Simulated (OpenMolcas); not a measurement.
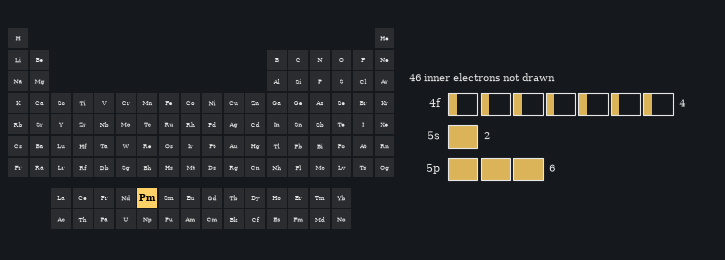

Left, the place of promethium in the periodic table; right, the outer shells of the leading configuration of the lowest level: a box for each of the 2l + 1 orbitals, shaded by the share of the shell that is filled, with the electron count at the right.

Multiconfigurational calculation: Pm³⁺ (part 1 of 2)

System: Pm³⁺, among 3 point charges of −1 e at 2.38 Å, trigonal planar (D3h), whose field is part of the energies.
Method: state-averaged CASSCF, active space 4 electrons in the shell 4f, basis ANO-RCC-VDZP, DKH2 scalar Hamiltonian, spin-orbit coupling by RASSI with atomic mean-field integrals (OpenMolcas).

## Output (extracts)
```
--- SEWARD ---
Basis set label: PM.ANO-RCC...7S6P4D2F1G.

      Electronic valence basis set:
      ------------------
      Associated Effective Charge  61.000000 au
      Associated Actual Charge     61.000000 au
      Nuclear Model: Point charge

      Shell  nPrim  nBasis  Cartesian Spherical Contaminant
         s      25       7        X
         p      22       6        X
         d      15       4                 X
         f      11       2                 X
         g       4       1                 X
                  Relativistic Douglas-Kroll-Hess integrals:
                    - DKH order of Hamiltonian: 2
                    - DKH order of Properties : 0
                  Atomic mean-field integrals
--- RASSCF ---
Wave function specifications:
      -----------------------------

      Number of closed shell electrons          54
      Number of electrons in active shells       4
      Max number of holes in RAS1 space          0
      Max nr of electrons in RAS3 space          0
      Number of inactive orbitals               27
      Number of active orbitals                  7
      Number of secondary orbitals              34
      Spin quantum number                      2.0
      State symmetry                             1
Orbital specifications:
      -----------------------

      Symmetry species                           1
                                                 a
      Frozen orbitals                            0
      Inactive orbitals                         27
      Active orbitals                            7
      RAS1 orbitals                              0
      RAS2 orbitals                              7
      RAS3 orbitals                              0
      Secondary orbitals                        34
      Deleted orbitals                           0
      Number of basis functions                 68
      Number of CSFs                            35
      Number of root(s) required                35
      Iter CI   SX   CI       RASSCF       Energy    max ROT     max BLB   max BLB  Level Ln srch  Step   QN
          iter iter root      energy       change     param      element    value   shift minimum  type update
 Nr of preliminary CI iterations:   1
      Total energies have been shifted. Add               -10000.00 au
        1   1    9    0   -12.68523923    0.00E+00  -1.05E-01*  26  41 1 -2.95E-01*  0.09   0.00    SX    NO
        2   1    9    0   -12.80354983   -1.18E-01* -5.87E-02   20  44 1 -1.25E-01*  0.49   0.00    SX    NO
        3   1    9    0   -12.82781554   -2.43E-02* -2.28E-02   21  45 1  5.07E-02*  0.31   0.00    SX    NO
        4   1    9    0   -12.83140930   -3.59E-03* -1.23E-02   20  44 1 -2.44E-02*  0.39   0.00    SX    NO
        5   1    8    0   -12.83233421   -9.25E-04*  3.72E-03   21  45 1  1.19E-02*  0.35   0.68    QN   YES
        6   1    7    0   -12.83259729   -2.63E-04* -2.53E-04   26  43 1 -9.07E-04*  0.36   1.02    QN   YES
        7   1    6    0   -12.83259829   -9.97E-07* -1.54E-04   26  43 1 -4.28E-04*  0.36   1.61    LS   YES
        8   1    6    0   -12.83259846   -1.67E-07* -8.80E-05   18  42 1 -1.61E-04*  0.36   1.00    QN   YES
        9   1    6    0   -12.83259851   -5.22E-08* -3.68E-05   26  38 1 -4.18E-05   0.36   1.14    QN   YES
       10   1    5    0   -12.83259852   -4.14E-09  -1.17E-05   18  42 1  8.35E-06   0.36   0.98    QN   YES
      Convergence after 10 iterations
       11   1    5    0   -12.83259852   -2.98E-10  -1.17E-05   18  42 1  2.28E-06   0.36   0.98    QN   YES
      Natural orbitals and occupation numbers for root  1
      sym 1:   0.489740   0.499946   0.500126   0.999707   0.500126   0.499946   0.510409
      Natural orbitals and occupation numbers for root  2
      sym 1:   0.498782   0.500000   0.500000   1.000000   0.500000   0.500000   0.501218
      Natural orbitals and occupation numbers for root  3
      sym 1:   0.476028   0.475850   1.000000   0.000537   0.999463   0.523972   0.524150
::    RASSCF root number  1 Total energy: -10012.90296422
::    RASSCF root number  2 Total energy: -10012.90296342
::    RASSCF root number  3 Total energy: -10012.90244922
::    RASSCF root number  4 Total energy: -10012.90244922
::    RASSCF root number  5 Total energy: -10012.90205904
::    RASSCF root number  6 Total energy: -10012.90205904
::    RASSCF root number  7 Total energy: -10012.90173238
::    RASSCF root number  8 Total energy: -10012.90157133
::    RASSCF root number  9 Total energy: -10012.90126511
::    RASSCF root number 10 Total energy: -10012.90126511
::    RASSCF root number 11 Total energy: -10012.90099320
::    RASSCF root number 12 Total energy: -10012.90099320
::    RASSCF root number 13 Total energy: -10012.90089302
::    RASSCF root number 14 Total energy: -10012.83354555
::    RASSCF root number 15 Total energy: -10012.83346659
::    RASSCF root number 16 Total energy: -10012.83346659
::    RASSCF root number 17 Total energy: -10012.83306623
::    RASSCF root number 18 Total energy: -10012.83306623
::    RASSCF root number 19 Total energy: -10012.83266257
::    RASSCF root number 20 Total energy: -10012.83152271
::    RASSCF root number 21 Total energy: -10012.83141993
::    RASSCF root number 22 Total energy: -10012.79327564
::    RASSCF root number 23 Total energy: -10012.79318582
::    RASSCF root number 24 Total energy: -10012.79318582
::    RASSCF root number 25 Total energy: -10012.79312018
::    RASSCF root number 26 Total energy: -10012.79312018
::    RASSCF root number 27 Total energy: -10012.79274066
::    RASSCF root number 28 Total energy: -10012.79274066
::    RASSCF root number 29 Total energy: -10012.79252544
::    RASSCF root number 30 Total energy: -10012.79244103
--- RASSCF ---
Wave function specifications:
      -----------------------------

      Number of closed shell electrons          54
      Number of electrons in active shells       4
      Max number of holes in RAS1 space          0
      Max nr of electrons in RAS3 space          0
      Number of inactive orbitals               27
      Number of active orbitals                  7
      Number of secondary orbitals              34
      Spin quantum number                      1.0
      State symmetry                             1
Orbital specifications:
      -----------------------

      Symmetry species                           1
                                                 a
      Frozen orbitals                            0
      Inactive orbitals                         27
      Active orbitals                            7
      RAS1 orbitals                              0
      RAS2 orbitals                              7
      RAS3 orbitals                              0
      Secondary orbitals                        34
      Deleted orbitals                           0
      Number of basis functions                 68
      Number of CSFs                           210
      Number of root(s) required               162
      Iter CI   SX   CI       RASSCF       Energy    max ROT     max BLB   max BLB  Level Ln srch  Step   QN
          iter iter root      energy       change     param      element    value   shift minimum  type update
 Nr of preliminary CI iterations:   1
        1   1    0    0-10012.73847424    0.00E+00   0.00E+00   30  55 1 -7.68E-03*  0.00   0.00    SX    NO
      Natural orbitals and occupation numbers for root  1
      sym 1:   0.530854   0.582018   0.595672   0.574575   0.595672   0.582018   0.539190
      Natural orbitals and occupation numbers for root  2
      sym 1:   0.531513   0.579119   0.597657   0.597985   0.593957   0.558584   0.541185
      Natural orbitals and occupation numbers for root  3
      sym 1:   0.531561   0.579520   0.597547   0.558395   0.594084   0.597773   0.541120
::    RASSCF root number  1 Total energy: -10012.81961944
::    RASSCF root number  2 Total energy: -10012.81959627
::    RASSCF root number  3 Total energy: -10012.81959627
::    RASSCF root number  4 Total energy: -10012.81952989
::    RASSCF root number  5 Total energy: -10012.81952989
::    RASSCF root number  6 Total energy: -10012.81943853
::    RASSCF root number  7 Total energy: -10012.81941536
::    RASSCF root number  8 Total energy: -10012.81929705
::    RASSCF root number  9 Total energy: -10012.81929705
::    RASSCF root number 10 Total energy: -10012.81914671
::    RASSCF root number 11 Total energy: -10012.81914671
::    RASSCF root number 12 Total energy: -10012.81897447
::    RASSCF root number 13 Total energy: -10012.81897440
::    RASSCF root number 14 Total energy: -10012.81878084
::    RASSCF root number 15 Total energy: -10012.81878084
::    RASSCF root number 16 Total energy: -10012.79802834
::    RASSCF root number 17 Total energy: -10012.79802834
::    RASSCF root number 18 Total energy: -10012.79723961
::    RASSCF root number 19 Total energy: -10012.79723961
::    RASSCF root number 20 Total energy: -10012.79639931
::    RASSCF root number 21 Total energy: -10012.79637075
::    RASSCF root number 22 Total energy: -10012.79557518
::    RASSCF root number 23 Total energy: -10012.79557518
::    RASSCF root number 24 Total energy: -10012.79498934
::    RASSCF root number 25 Total energy: -10012.79498934
::    RASSCF root number 26 Total energy: -10012.79477670
::    RASSCF root number 27 Total energy: -10012.78890837
::    RASSCF root number 28 Total energy: -10012.78890837
::    RASSCF root number 29 Total energy: -10012.78805647
::    RASSCF root number 30 Total energy: -10012.78798650
--- RASSCF ---
Wave function specifications:
      -----------------------------

      Number of closed shell electrons          54
      Number of electrons in active shells       4
      Max number of holes in RAS1 space          0
      Max nr of electrons in RAS3 space          0
      Number of inactive orbitals               27
      Number of active orbitals                  7
      Number of secondary orbitals              34
      Spin quantum number                      0.0
      State symmetry                             1
Orbital specifications:
      -----------------------

      Symmetry species                           1
                                                 a
      Frozen orbitals                            0
      Inactive orbitals                         27
      Active orbitals                            7
      RAS1 orbitals                              0
      RAS2 orbitals                              7
      RAS3 orbitals                              0
      Secondary orbitals                        34
      Deleted orbitals                           0
      Number of basis functions                 68
      Number of CSFs                           196
      Number of root(s) required               162
      Iter CI   SX   CI       RASSCF       Energy    max ROT     max BLB   max BLB  Level Ln srch  Step   QN
          iter iter root      energy       change     param      element    value   shift minimum  type update
 Nr of preliminary CI iterations:   1
        1   1    0    0-10012.66871468    0.00E+00   0.00E+00   30  55 1 -1.32E-02*  0.00   0.00    SX    NO
      Natural orbitals and occupation numbers for root  1
      sym 1:   0.396818   0.690793   0.416146   0.964932   0.416146   0.690793   0.424372
      Natural orbitals and occupation numbers for root  2
      sym 1:   0.485401   0.636770   0.215336   0.654960   0.730609   0.900522   0.376403
      Natural orbitals and occupation numbers for root  3
      sym 1:   0.408214   0.629198   0.737164   0.899699   0.212790   0.663355   0.449581
::    RASSCF root number  1 Total energy: -10012.77035085
::    RASSCF root number  2 Total energy: -10012.77027390
::    RASSCF root number  3 Total energy: -10012.77027390
::    RASSCF root number  4 Total energy: -10012.77005111
::    RASSCF root number  5 Total energy: -10012.77005111
::    RASSCF root number  6 Total energy: -10012.76975209
::    RASSCF root number  7 Total energy: -10012.76963553
::    RASSCF root number  8 Total energy: -10012.76923110
::    RASSCF root number  9 Total energy: -10012.76923110
::    RASSCF root number 10 Total energy: -10012.76868466
::    RASSCF root number 11 Total energy: -10012.76868466
::    RASSCF root number 12 Total energy: -10012.76803991
::    RASSCF root number 13 Total energy: -10012.76803894
::    RASSCF root number 14 Total energy: -10012.76724340
::    RASSCF root number 15 Total energy: -10012.76724340
::    RASSCF root number 16 Total energy: -10012.76616893
::    RASSCF root number 17 Total energy: -10012.76616893
::    RASSCF root number 18 Total energy: -10012.75441286
::    RASSCF root number 19 Total energy: -10012.75441286
::    RASSCF root number 20 Total energy: -10012.75343347
::    RASSCF root number 21 Total energy: -10012.75343347
::    RASSCF root number 22 Total energy: -10012.75327485
::    RASSCF root number 23 Total energy: -10012.74398057
::    RASSCF root number 24 Total energy: -10012.74398057
::    RASSCF root number 25 Total energy: -10012.74302760
::    RASSCF root number 26 Total energy: -10012.74297983
::    RASSCF root number 27 Total energy: -10012.74174171
::    RASSCF root number 28 Total energy: -10012.74174171
::    RASSCF root number 29 Total energy: -10012.74083598
::    RASSCF root number 30 Total energy: -10012.74083598
```

(Continued in part 2.) Outcome of the run: converged.

Time and hardware: the OpenMolcas run behind this took 96 s of wall time on one thread (processor not recorded).
